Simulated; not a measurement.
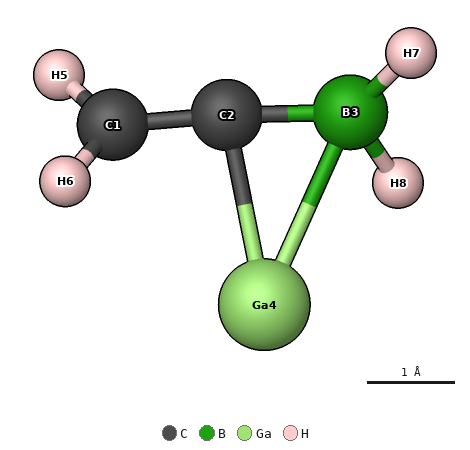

*The starting structure (ball-and-stick view, seen at a tilt; atoms are numbered from 1 in the order of the input). Sticks mark near contacts.*

## Run report: C₂H₄BGa, molecular dynamics (part 1 of 2)

- system: C₂H₄BGa
- method: RKS PBE-d3bj/def2-SVP

The geometry comes from this level: PBE0-D4/def2-TZVP. Figures and captions count atoms from 1; the log counts them from 0 in places.

**Input**
```yaml
crystal:
  periodic: [false, false, false]
  atoms:
    - {symbol: C, position_ang: [-0.671425, 0.864327, -0.923013]}
    - {symbol: C, position_ang: [0.193592, 0.100969, -0.283285]}
    - {symbol: B, position_ang: [1.046313, -0.779142, 0.447483]}
    - {symbol: Ga, position_ang: [-1.098120, -0.302346, 1.491554]}
    - {symbol: H, position_ang: [-0.888183, 0.736907, -1.982846]}
    - {symbol: H, position_ang: [-1.208316, 1.686020, -0.439334]}
    - {symbol: H, position_ang: [2.205073, -0.602845, 0.674767]}
    - {symbol: H, position_ang: [0.513167, -1.761089, 0.958773]}
basis:
  gaussian: {orbitals: def2-SVP}
hamiltonian: {xc: {name: PBE}, dispersion: d3bj}
md: {timestep: 0.5 fs, n_steps: 20, ensemble: nve, temperature: 700, initial_velocities: maxwell_boltzmann, seed: 773}
```

Launch command:
```bash
dft run in.yaml --threads 2 --pin off --events-out ev --progress --plain --max-ram 4352MiB
```

**What the program printed**
```
Functional definition: PBE
  name "PBE"
  cite "Perdew, Burke & Ernzerhof, Phys. Rev. Lett. 77, 3865 (1996) doi:10.1103/PhysRevLett.77.3865"
  parent pbe
  parameter kappa = 0.804
  parameter beta = 0.06672455060314922
  exchange = pbe_x(kappa = kappa, mu = beta*pi^2/3)
  correlation = pbe_c(beta = beta)
1057 factors; their error is unknown
mean field evaluation 1: about -55160.7818 eV, gradient 6.0e1 eV
mean field evaluation 2: about -55052.4952 eV, gradient 1.7e2 eV
mean field evaluation 4: about -55170.1839 eV, gradient 1.7e1 eV
mean field evaluation 8: about -55171.2227 eV, gradient 2.4e-1 eV
mean field evaluation 16: about -55171.1765 eV, gradient 4.8e-4 eV
mean field -55171.17653864 eV, -2027.5033414284 hartree, gradient 2.7e-5 eV, S^2 0.000000; 0 other end points of the search recorded, 0 dependent functions left out
the calculation of the forces begins
reference -55171.17657420 eV, -2027.5033427351 hartree; 26, 26 occupied and 68, 68 virtual orbitals, 1057 factors
md step     0: t =     0.00 fs  T =   700.0 K  F+E_penalty+E_count = -55171.34553726 eV  E_kin = 0.542892 eV  conserved = -55170.80264526 eV  (28 SCF iters)
these checks for a lower state are left out or cut short: starts, cluster_reference, orbital_swaps, neighbouring_geometries, increment
1057 factors; their error is unknown
mean field -55171.16034489 eV, -2027.5027463191 hartree, gradient 1.1e-5 eV, S^2 0.000000; 0 other end points of the search recorded, 0 dependent functions left out
[... from here on the field's lines of each further geometry are left out, up to the last ...]
md step     1: t =     0.50 fs  T =   679.3 K  F+E_penalty+E_count = -55171.32928925 eV  E_kin = 0.526863 eV  conserved = -55170.80242645 eV  (31 SCF iters, 3 dispersion substeps)
md step     2: t =     1.00 fs  T =   648.5 K  F+E_penalty+E_count = -55171.30505319 eV  E_kin = 0.502966 eV  conserved = -55170.80208671 eV  (30 SCF iters, 3 dispersion substeps)
md step     3: t =     1.50 fs  T =   614.1 K  F+E_penalty+E_count = -55171.27804298 eV  E_kin = 0.476288 eV  conserved = -55170.80175455 eV  (30 SCF iters, 3 dispersion substeps)
md step     4: t =     2.00 fs  T =   582.5 K  F+E_penalty+E_count = -55171.25334873 eV  E_kin = 0.451788 eV  conserved = -55170.80156062 eV  (30 SCF iters, 3 dispersion substeps)
md step     5: t =     2.50 fs  T =   557.6 K  F+E_penalty+E_count = -55171.23398120 eV  E_kin = 0.432414 eV  conserved = -55170.80156691 eV  (30 SCF iters, 3 dispersion substeps)
md step     6: t =     3.00 fs  T =   539.2 K  F+E_penalty+E_count = -55171.21992400 eV  E_kin = 0.418184 eV  conserved = -55170.80174010 eV  (31 SCF iters, 3 dispersion substeps)
md step     7: t =     3.50 fs  T =   524.3 K  F+E_penalty+E_count = -55171.20859712 eV  E_kin = 0.406615 eV  conserved = -55170.80198195 eV  (31 SCF iters, 3 dispersion substeps)
md step     8: t =     4.00 fs  T =   508.2 K  F+E_penalty+E_count = -55171.19630647 eV  E_kin = 0.394118 eV  conserved = -55170.80218838 eV  (31 SCF iters, 3 dispersion substeps)
md step     9: t =     4.50 fs  T =   486.8 K  F+E_penalty+E_count = -55171.17982054 eV  E_kin = 0.377525 eV  conserved = -55170.80229520 eV  (31 SCF iters, 3 dispersion substeps)
md step    10: t =     5.00 fs  T =   457.9 K  F+E_penalty+E_count = -55171.15738639 eV  E_kin = 0.355097 eV  conserved = -55170.80228936 eV  (31 SCF iters, 3 dispersion substeps)
md step    11: t =     5.50 fs  T =   421.4 K  F+E_penalty+E_count = -55171.12898869 eV  E_kin = 0.326796 eV  conserved = -55170.80219286 eV  (31 SCF iters, 3 dispersion substeps)
md step    12: t =     6.00 fs  T =   379.1 K  F+E_penalty+E_count = -55171.09606506 eV  E_kin = 0.294027 eV  conserved = -55170.80203839 eV  (31 SCF iters, 3 dispersion substeps)
md step    13: t =     6.50 fs  T =   334.2 K  F+E_penalty+E_count = -55171.06102860 eV  E_kin = 0.259176 eV  conserved = -55170.80185295 eV  (31 SCF iters, 3 dispersion substeps)
md step    14: t =     7.00 fs  T =   290.4 K  F+E_penalty+E_count = -55171.02684850 eV  E_kin = 0.225195 eV  conserved = -55170.80165352 eV  (31 SCF iters, 3 dispersion substeps)
md step    15: t =     7.50 fs  T =   251.8 K  F+E_penalty+E_count = -55170.99674642 eV  E_kin = 0.195289 eV  conserved = -55170.80145755 eV  (31 SCF iters, 3 dispersion substeps)
md step    16: t =     8.00 fs  T =   222.5 K  F+E_penalty+E_count = -55170.97388101 eV  E_kin = 0.172587 eV  conserved = -55170.80129372 eV  (31 SCF iters, 3 dispersion substeps)
md step    17: t =     8.50 fs  T =   205.9 K  F+E_penalty+E_count = -55170.96085773 eV  E_kin = 0.159650 eV  conserved = -55170.80120729 eV  (31 SCF iters, 3 dispersion substeps)
md step    18: t =     9.00 fs  T =   203.4 K  F+E_penalty+E_count = -55170.95902193 eV  E_kin = 0.157777 eV  conserved = -55170.80124453 eV  (29 SCF iters, 3 dispersion substeps)
md step    19: t =     9.50 fs  T =   214.5 K  F+E_penalty+E_count = -55170.96776837 eV  E_kin = 0.166344 eV  conserved = -55170.80142413 eV  (32 SCF iters, 3 dispersion substeps)
the calculation of the forces begins
reference -55170.81697605 eV, -2027.4901277469 hartree; 26, 26 occupied and 68, 68 virtual orbitals, 1057 factors
1057 factors; their error is unknown
mean field evaluation 192: about -55170.8169 eV, gradient 1.5e-1 eV
mean field -55170.81694068 eV, -2027.4901264472 hartree, gradient 1.7e-5 eV, S^2 0.000000; 1 other end points of the search recorded, 0 dependent functions left out
the calculation of the forces begins
reference -55170.81697605 eV, -2027.4901277469 hartree; 26, 26 occupied and 68, 68 virtual orbitals, 1057 factors
md step    20: t =    10.00 fs  T =   235.4 K  F+E_penalty+E_count = -55170.98430115 eV  E_kin = 0.182590 eV  conserved = -55170.80171162 eV  (29 SCF iters, 3 dispersion substeps)
```

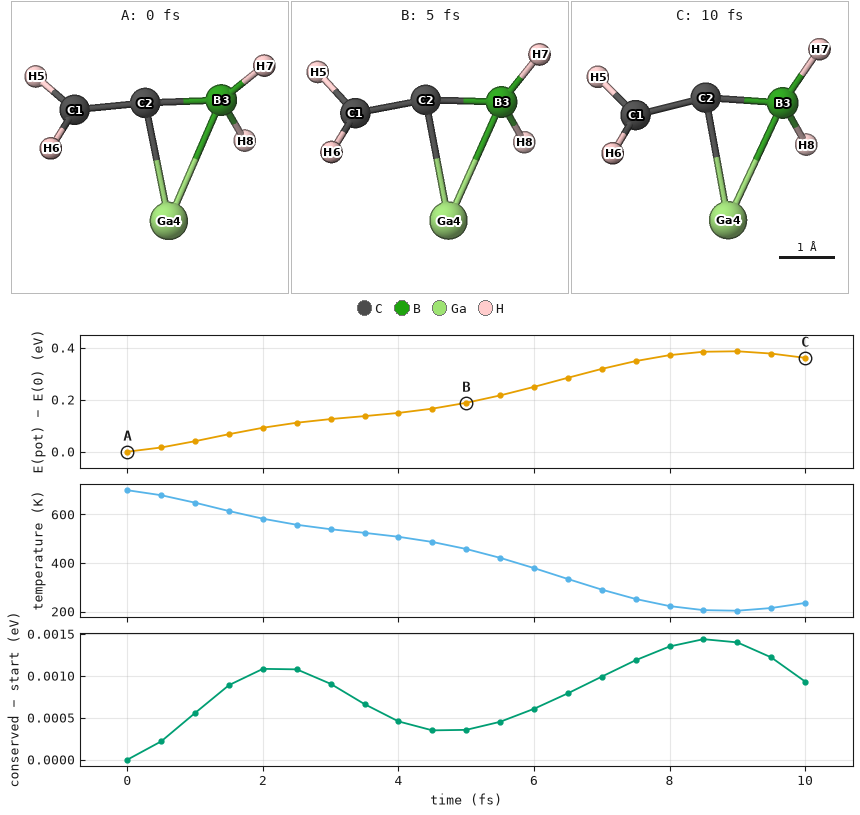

*Frames of the molecular dynamics (ball-and-stick, seen at a tilt) above the curves, on which the letters mark them.*

The trajectory kept here has 21 frames over 10 fs. The temperature starts at 700 K, ranges from 203 to 700 K and averages 292 K over the second half. The potential energy ends 0.361 eV above its first value. The conserved quantity stays within 0.0014 eV. After an unweighted best fit of the last frame on the first, the root-mean-square displacement is 0.13 Å, and H7 has moved furthest (0.23 Å).

```
Total energy: -55170.98433652 eV, -2027.4962781308 hartree
Atom 0 at    -0.731872     0.843045    -0.839165 Å, force     1.088024     0.313523     0.317640 eV/Å
Atom 1 at     0.259280     0.073947    -0.348549 Å, force    -1.217019     0.503140     0.832337 eV/Å
Atom 2 at     1.040086    -0.757550     0.522796 Å, force     1.206732    -0.934067    -0.854504 eV/Å
Atom 3 at    -1.099266    -0.296556     1.477793 Å, force     0.004543    -0.080305     0.094073 eV/Å
Atom 4 at    -0.828785     0.812944    -1.912052 Å, force    -0.871306    -0.114665    -1.053955 eV/Å
Atom 5 at    -1.233750     1.704135    -0.330350 Å, force     0.241721    -0.172134    -0.030755 eV/Å
Atom 6 at     2.294514    -0.722203     0.349245 Å, force    -0.813630     0.000851     0.872963 eV/Å
Atom 7 at     0.473335    -1.792328     1.027228 Å, force     0.360934     0.483658    -0.177798 eV/Å
Dipole moment:    -0.372490     0.192647     0.078186 e Å
```

**Trajectory as extended XYZ (Å, eV, eV/Å), 21 frames, from step=0 to step=20**
```
8
Properties=species:S:1:pos:R:3:forces:R:3 step=0 time_fs=0.0 energy=-55171.34554 temperature=700.0
C    -0.6714    0.8643   -0.9230   -0.2780   0.3029  -0.2080
C     0.1936    0.1010   -0.2833    0.4495  -0.2695   0.1199
B     1.0463   -0.7791    0.4475    0.0125  -0.1043   0.0382
Ga   -1.0981   -0.3023    1.4916   -0.0842  -0.0637   0.1265
H    -0.8882    0.7369   -1.9828   -0.1637  -0.0710  -0.6147
H    -1.2083    1.6860   -0.4393   -0.2986   0.4780   0.2365
H     2.2051   -0.6028    0.6748    0.4949   0.0475   0.1142
H     0.5132   -1.7611    0.9588   -0.1323  -0.3198   0.1874
8
Properties=species:S:1:pos:R:3:forces:R:3 step=1 time_fs=0.5 energy=-55171.32929 temperature=679.3
C    -0.6750    0.8632   -0.9162   -0.0954   0.0123  -0.7120
C     0.1976    0.0992   -0.2872    0.3586  -0.2213   0.1848
B     1.0452   -0.7773    0.4520   -0.1693  -0.0910  -0.1130
Ga   -1.0982   -0.3020    1.4908   -0.0750  -0.0653   0.1218
H    -0.8752    0.7385   -1.9892   -0.1724  -0.0225  -0.2990
H    -1.2056    1.6789   -0.4367   -0.4496   0.7201   0.3662
H     2.1993   -0.6099    0.6476    0.7712   0.0855   0.2117
H     0.5124   -1.7553    0.9575   -0.1681  -0.4178   0.2395
8
Properties=species:S:1:pos:R:3:forces:R:3 step=2 time_fs=1.0 energy=-55171.30505 temperature=648.5
C    -0.6786    0.8620   -0.9096    0.0749  -0.2413  -1.1900
C     0.2017    0.0973   -0.2911    0.2515  -0.1594   0.2381
B     1.0441   -0.7754    0.4565   -0.3051  -0.0867  -0.2328
Ga   -1.0982   -0.3017    1.4901   -0.0668  -0.0667   0.1177
H    -0.8626    0.7401   -1.9962   -0.1885   0.0260   0.0301
H    -1.2039    1.6735   -0.4333   -0.5670   0.9135   0.4661
H     2.1954   -0.6167    0.6210    0.9954   0.1120   0.2886
H     0.5112   -1.7504    0.9568   -0.1944  -0.4973   0.2821
8
Properties=species:S:1:pos:R:3:forces:R:3 step=3 time_fs=1.5 energy=-55171.27804 temperature=614.1
C    -0.6821    0.8608   -0.9032    0.2176  -0.4249  -1.5969
C     0.2058    0.0955   -0.2950    0.1299  -0.0850   0.2801
B     1.0429   -0.7735    0.4609   -0.3716  -0.0942  -0.3183
Ga   -1.0983   -0.3014    1.4894   -0.0597  -0.0678   0.1142
H    -0.8505    0.7417   -2.0032   -0.2157   0.0705   0.3419
H    -1.2036    1.6704   -0.4287   -0.6335   1.0301   0.5211
H     2.1939   -0.6233    0.5951    1.1416   0.1245   0.3452
H     0.5095   -1.7468    0.9568   -0.2087  -0.5532   0.3127
8
Properties=species:S:1:pos:R:3:forces:R:3 step=4 time_fs=2.0 energy=-55171.25335 temperature=582.5
C    -0.6857    0.8596   -0.8972    0.3198  -0.5151  -1.9013
C     0.2100    0.0936   -0.2988   -0.0034  -0.0007   0.3121
B     1.0416   -0.7717    0.4653   -0.3533  -0.1164  -0.3709
Ga   -1.0983   -0.3011    1.4887   -0.0536  -0.0684   0.1112
H    -0.8389    0.7435   -2.0093   -0.2547   0.1085   0.6135
H    -1.2048    1.6696   -0.4228   -0.6374   1.0510   0.5212
H     2.1951   -0.6296    0.5700    1.1917   0.1228   0.3850
H     0.5073   -1.7445    0.9575   -0.2091  -0.5817   0.3293
8
Properties=species:S:1:pos:R:3:forces:R:3 step=5 time_fs=2.5 energy=-55171.23398 temperature=557.6
C    -0.6891    0.8582   -0.8915    0.3759  -0.5038  -2.0880
C     0.2142    0.0917   -0.3026   -0.1451   0.0906   0.3358
B     1.0402   -0.7699    0.4696   -0.2465  -0.1556  -0.3961
Ga   -1.0984   -0.3008    1.4880   -0.0487  -0.0684   0.1087
H    -0.8279    0.7455   -2.0140   -0.3042   0.1384   0.8299
H    -1.2075    1.6714   -0.4157   -0.5767   0.9711   0.4648
H     2.1992   -0.6356    0.5458    1.1399   0.1086   0.4139
H     0.5047   -1.7436    0.9590   -0.1948  -0.5809   0.3310
```

Time and hardware: the run behind this (8 atoms in its input) needed 29 s of wall time on 2 threads of Arm Neoverse V2. The host was shared, and the program was a development build.
